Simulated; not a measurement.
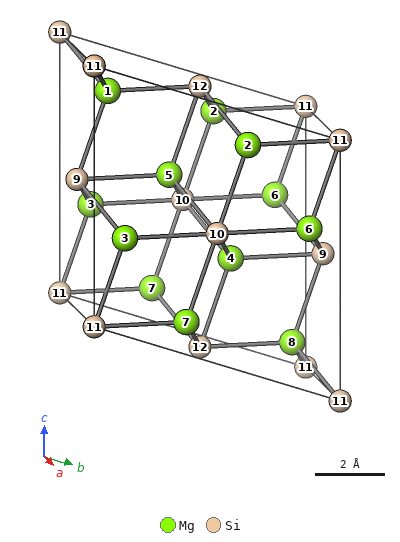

Fig. 1: The structure (ball-and-stick view of the reduced cell, seen slightly off an axis; atoms are numbered from 1 in the order of the input).

# Run report: Mg$_{2}$Si, single-point calculation

- system: Mg$_{2}$Si (Fm-3m, 12 atoms in the cell)
- method: DFT PBE, scalar-relativistic, plane waves, PAW, no spin polarisation

The structure derives from an entry of the Crystallography Open Database. It belongs to a series of runs on one base structure; here: the host in the larger cell, on the changed cell's mesh. Figures and captions count atoms from 1; the log counts them from 0 in places.

Input:
```yaml
crystal:
  lattice:
    - [0.0, 6.3647370154, 6.3647370154]
    - [6.3647370154, 0.0, 6.3647370154]
    - [3.1823685077, 3.1823685077, 0.0]
  atoms:
    - { symbol: Mg, position: [0.125, 0.125, 0.25] }
    - { symbol: Mg, position: [0.125, 0.625, 0.25] }
    - { symbol: Mg, position: [0.625, 0.125, 0.25] }
    - { symbol: Mg, position: [0.625, 0.625, 0.25] }
    - { symbol: Mg, position: [0.375, 0.375, 0.75] }
    - { symbol: Mg, position: [0.375, 0.875, 0.75] }
    - { symbol: Mg, position: [0.875, 0.375, 0.75] }
    - { symbol: Mg, position: [0.875, 0.875, 0.75] }
    - { symbol: Si, position: [0.5, 0.0, 0.0] }
    - { symbol: Si, position: [0.5, 0.5, 0.0] }
    - { symbol: Si, position: [0.0, 0.0, 0.0] }
    - { symbol: Si, position: [0.0, 0.5, 0.0] }
basis:
  ecutwfc: 420
kpoints:
  mp_grid: { grid: [8, 8, 8] }
hamiltonian:
  xc: pbe
scf:
  occupations: { method: gaussian, width: 0.1 }
output:
  forces: true
  stress: true
  eigenvalues: true
```

Hardware: 2 threads of Intel Xeon (Granite Rapids), 96 GiB of memory available, shared host.

Launch command:
```bash
dft run input.yaml --threads 2 --pin off --max-ram 5120MiB --backend cpu --events-out ev --progress --plain --runs-dir out
```

Log:
```
Engine: dft, x86_64-unknown-linux-gnu
Pseudopotentials: kind: paw
Pseudopotential: Mg, paw, valence charge 10, recommended cutoff 420 eV (normal), Mg.paw
Pseudopotential: Si, paw, valence charge 4, recommended cutoff 420 eV (normal), Si.paw
Functional definition: PBE
  parameter kappa = 0.804
  parameter beta = 0.06672455060314922
  exchange = pbe_x(kappa = kappa, mu = beta*pi^2/3)
  correlation = pbe_c(beta = beta)
Crystal: 12 atoms, lattice volume = 257.835 Å³
Basis set: ecut = 420 eV, 5029 PW (Γ), exchange–correlation on 128×128×64 points (8 copies of the dense FFT grid, shifted against one another)
Bands: 60, of which v1, the nominal top of the filled ones, is band 48 counted from 1 (47 counted from 0)
Symmetry: 32 space group operations
Space group: Fm-3m (ITA 225), of the structure as read, at distance tolerance 6.4e-5 Å
k-points: 105 of 512
Non-local potential: Mg, projectors of the file, l = 0: 3, l = 1: 2, l = 2: 1
Non-local potential: Si, projectors of the file, l = 0: 2, l = 1: 2, l = 2: 2
PAW form: soft (Blöchl's): semilocal exchange-correlation on the pseudo side does not see the compensation charge
PAW one-centre angular grid: Mg, 110 points (default); XC on 64 Gauss nodes
PAW one-centre angular grid: Si, 110 points (default); XC on 64 Gauss nodes
Initial density: superposition of atomic densities (neutral atoms: chi_scale 0, normalization atom), corrected by the library's trained network
Initial wavefunctions: pseudopotential atomic-orbital guess
Functional: x = pbe(κ = 0.804, μ = 0.2195149727645171), c = pbe(β = 0.06672455060314922)
SCF iter   1: F=—  HF=-17935.610670 eV  |F-HF|=—  |Δ(HF+E_count)|=         —  Δρ=4.43e-3  dr2=1.35e-1  ethr=1.77e-3  ⟨swp⟩=9.0  Hψ=29548  notcnv=0  defer=1
preconditioner: auto → Resta (q_TF=auto, 2.314 Å⁻¹)  ε∞=5.3  [insulator: Δε(μ)=0.135 eV  Ē_g=6.338 eV  σ=0.100 eV  W_gap=0.64  n_scr=56 (ndim 8)  ℏωp=13.1 eV  f_vac=0.012  D(μ)=0.20/eV (n_scr^D=0)  ε∞_Penn≈5.3]
SCF iter   2: F=—  HF=-17935.580148 eV  |F-HF|=—  |Δ(HF+E_count)|=   3.05e-2  Δρ=2.31e-3  dr2=3.65e-2  ethr=1.41e-4  ⟨swp⟩=1.5  Hψ=7382  notcnv=0  defer=3
SCF iter   3: F=—  HF=-17935.572082 eV  |F-HF|=—  |Δ(HF+E_count)|=   8.07e-3  Δρ=5.04e-4  dr2=1.12e-3  ethr=3.80e-5  ⟨swp⟩=2.0  Hψ=7404  notcnv=0  defer=3
automatic band count: iteration 3 solves 58 bands in place of 60: the levels show a gap, and the empty bands left out lie too high to hold charge; the band table lists the bands solved (type scf.n_extra_bands for more)
SCF iter   4: F=—  HF=-17935.572585 eV  |F-HF|=—  |Δ(HF+E_count)|=   5.03e-4  Δρ=1.48e-4  dr2=9.52e-5  ethr=1.16e-6  ⟨swp⟩=2.0  Hψ=7108  notcnv=0  defer=3
SCF iter   5: F=—  HF=-17935.572411 eV  |F-HF|=—  |Δ(HF+E_count)|=   1.74e-4  Δρ=5.28e-5  dr2=1.05e-5  ethr=9.92e-8  ⟨swp⟩=2.0  Hψ=10672  notcnv=0  defer=10
SCF iter   6: F=—  HF=-17935.572422 eV  |F-HF|=—  |Δ(HF+E_count)|=   1.18e-5  Δρ=1.07e-5  dr2=3.34e-7  ethr=1.10e-8  ⟨swp⟩=2.0  Hψ=7397  notcnv=0  defer=11
SCF iter   7: F=-17935.572423 eV  HF=-17935.572423 eV  |F-HF|=3.43e-9  |Δ(HF+E_count)|=   3.70e-7  Δρ=1.01e-6  dr2=2.05e-9  ethr=1.04e-10  ⟨swp⟩=9.7  Hψ=24058  notcnv=0
the search or the solves at the SCF's close seem to have found levels that the self-consistency loop had missed (the run counts 1). By its estimate they hold under 1e-12 electrons; where the run keeps them, the occupations were computed again with them
SCF 1 converged in 7 iterations: F = -17935.572423 eV  dr2 = 2.05e-9
  greatest PAW one-centre occupation: 1.000 electrons in one spin orbital (limit 2), on the Mg atom at site 7 (counted from 0), in its partial waves of l = 0
```

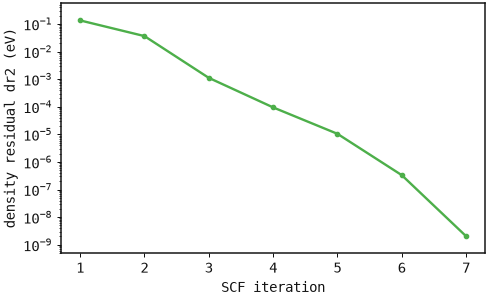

Fig. 2: Convergence of the self-consistent field: density residual dr2 against the SCF iteration. The residual falls at every step.

```
SCF converged after 7 iterations
Free energy (F): -17935.572423 eV
Harris-Foulkes:  -17935.572423 eV  (|F-HF|=3.43e-9)
Internal energy: -17935.572050 eV  (E = F + TS)
E sigma→0 (E₀):  -17935.572237 eV
Entropy (-TS):   -0.000372 eV (-0.031 meV/atom)
Fermi energy:    5.950577 eV
--- Per-component energies (eV) ---
  E_band       = -2821.509219
  E_kinetic    = 761.801239
  E_local      = -13619.185959  (includes V_loc(G=0)·N_el)
  E_nonlocal   = 867.536183
  E_hartree    = 4943.000994
  E_xc         = -450.502192
  E_vxc        = -483.507908  (∫ρ·V_xc dr)
  E_paw        = -4390.408492  (= ΣΔE_a)
  E_vpaw       = -234.156852  (= ΣTr[D̂ρ^β])
  E_aug_tail   = 0.000025  (compensation charges beyond the density's cutoff)
  E_ewald      = -6047.813848
  E_smearing   = -0.000372  (= −TS)
  E_closure    = 0.000000  (closes the sum)
  Σ components = -17935.572423   (vs F -17935.572423, Δ=0.00e0)
--- Forces (eV/Å), atoms counted from 1 ---
  atom   1  Mg    -0.00000000     0.00000000     0.00011150
  atom   2  Mg    -0.00000000     0.00000000     0.00011150
  atom   3  Mg    -0.00000000    -0.00000000     0.00011150
  atom   4  Mg     0.00000000    -0.00000000     0.00011150
  atom   5  Mg    -0.00000000    -0.00000000    -0.00011150
  atom   6  Mg    -0.00000000     0.00000000    -0.00011150
  atom   7  Mg    -0.00000000    -0.00000000    -0.00011150
  atom   8  Mg    -0.00000000     0.00000000    -0.00011150
  atom   9  Si     0.00000000     0.00000000    -0.00000000
  atom  10  Si     0.00000000    -0.00000000    -0.00000000
  atom  11  Si     0.00000000    -0.00000000    -0.00000000
  atom  12  Si     0.00000000    -0.00000000     0.00000000
  max |Σ_I F_I| component: 4.16e-17 eV/Å
--- Stress (GPa, compression-positive) ---
        0.006092       0.006473      -0.000000
        0.006473       0.006092       0.000000
       -0.000000       0.000000      -0.004012
  P = ⅓ Tr σ = 0.0027 GPa (0.027 kbar)
--- Band table (eV; the first three rows and the last of 105) ---
  k-point 0: bands = ["-70.0889", "-70.0879", "-70.0874", "-70.0874", "-70.0874", "-70.0874", "-70.0869", "-70.0859", "-36.8520", "-36.8500", "-36.8499", "-36.8483", "-36.8482", "-36.8481", "-36.8418", "-36.8418", "-36.8414", "-36.8414", "-36.8413", "-36.8413", "-36.8412", "-36.8412", "-36.8412", "-36.8412", "-36.8410", "-36.8410", "-36.8342", "-36.8341", "-36.8340", "-36.8326", "-36.8325", "-36.8313", "-3.2532", "-1.8371", "-1.8371", "-1.2840", "1.1012", "1.1012", "1.4201", "3.9003", "3.9003", "5.1314", "5.1314", "5.1314", "5.1314", "5.8265", "5.8265", "5.8265", "6.0454", "6.2370", "7.0693", "7.0693", "7.6667", "8.3849", "8.3849", "8.3850", "8.3850", "8.3951"]
  k-point 1: bands = ["-70.0888", "-70.0878", "-70.0876", "-70.0876", "-70.0872", "-70.0872", "-70.0869", "-70.0860", "-36.8512", "-36.8493", "-36.8492", "-36.8478", "-36.8477", "-36.8476", "-36.8453", "-36.8453", "-36.8448", "-36.8448", "-36.8446", "-36.8446", "-36.8381", "-36.8381", "-36.8379", "-36.8379", "-36.8373", "-36.8373", "-36.8347", "-36.8346", "-36.8346", "-36.8333", "-36.8332", "-36.8320", "-3.1135", "-1.7859", "-1.7859", "-1.4080", "1.3001", "1.3001", "1.6833", "3.3356", "4.0250", "4.2921", "4.2921", "4.6821", "4.8567", "4.8567", "5.6735", "5.6735", "6.3040", "7.1477", "7.4905", "7.4905", "7.8520", "8.4562", "8.4562", "8.6662", "8.6662", "8.9628"]
  k-point 2: bands = ["-70.0884", "-70.0877", "-70.0877", "-70.0877", "-70.0870", "-70.0870", "-70.0870", "-70.0863", "-36.8488", "-36.8487", "-36.8487", "-36.8476", "-36.8476", "-36.8474", "-36.8474", "-36.8474", "-36.8474", "-36.8463", "-36.8462", "-36.8461", "-36.8364", "-36.8362", "-36.8362", "-36.8353", "-36.8353", "-36.8351", "-36.8351", "-36.8351", "-36.8351", "-36.8342", "-36.8341", "-36.8341", "-2.7161", "-1.6300", "-1.6300", "-1.6300", "1.7569", "1.7570", "1.7570", "3.0543", "3.2587", "3.2587", "3.2587", "4.3777", "4.3777", "4.3777", "5.3998", "5.3998", "6.8299", "6.8299", "6.8300", "7.4701", "8.8436", "8.8436", "8.9736", "8.9736", "8.9736", "10.2945"]
  k-point 104: bands = ["-70.0879", "-70.0879", "-70.0874", "-70.0874", "-70.0874", "-70.0874", "-70.0869", "-70.0869", "-36.8510", "-36.8510", "-36.8508", "-36.8508", "-36.8501", "-36.8501", "-36.8422", "-36.8422", "-36.8420", "-36.8420", "-36.8414", "-36.8414", "-36.8414", "-36.8414", "-36.8405", "-36.8405", "-36.8404", "-36.8404", "-36.8327", "-36.8327", "-36.8319", "-36.8319", "-36.8318", "-36.8318", "-1.9617", "-1.9617", "-1.2373", "-1.2373", "2.2510", "2.2510", "2.2511", "2.2511", "2.2657", "2.2657", "3.0490", "3.0490", "3.1971", "3.1971", "5.0299", "5.0299", "7.6316", "7.6316", "8.4947", "8.4947", "9.3792", "9.3792", "9.3792", "9.3792", "9.7188", "9.7188"]
```

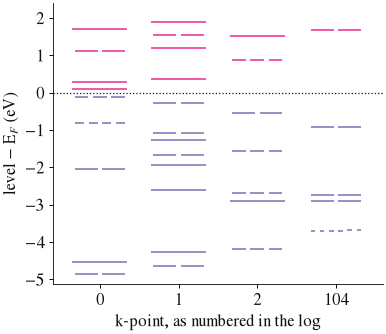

Fig. 3: Kohn–Sham levels near the Fermi level (dotted) at the few k-points that the log prints; levels within 0.02 eV of each other stand side by side. Among these points the highest filled and lowest empty levels are 0.22 eV apart, which is the gap on the mesh.

Summary:

| quantity | value |
| --- | --- |
| outcome | converged |
| space group (tolerance 0.01 Å) | Fm-3m (225) |
| electrons treated | 96 |
| free energy | −17935.5724 eV |
| Fermi energy | 5.951 eV |
| gap on the k-point mesh | 0.22 eV |
| pressure | 0.00 GPa |
| largest force (length of the vector) | under 0.001 eV/Å |
| wall time | 27 s (CPU time 53 s) |
| peak memory | 1.3 GiB |
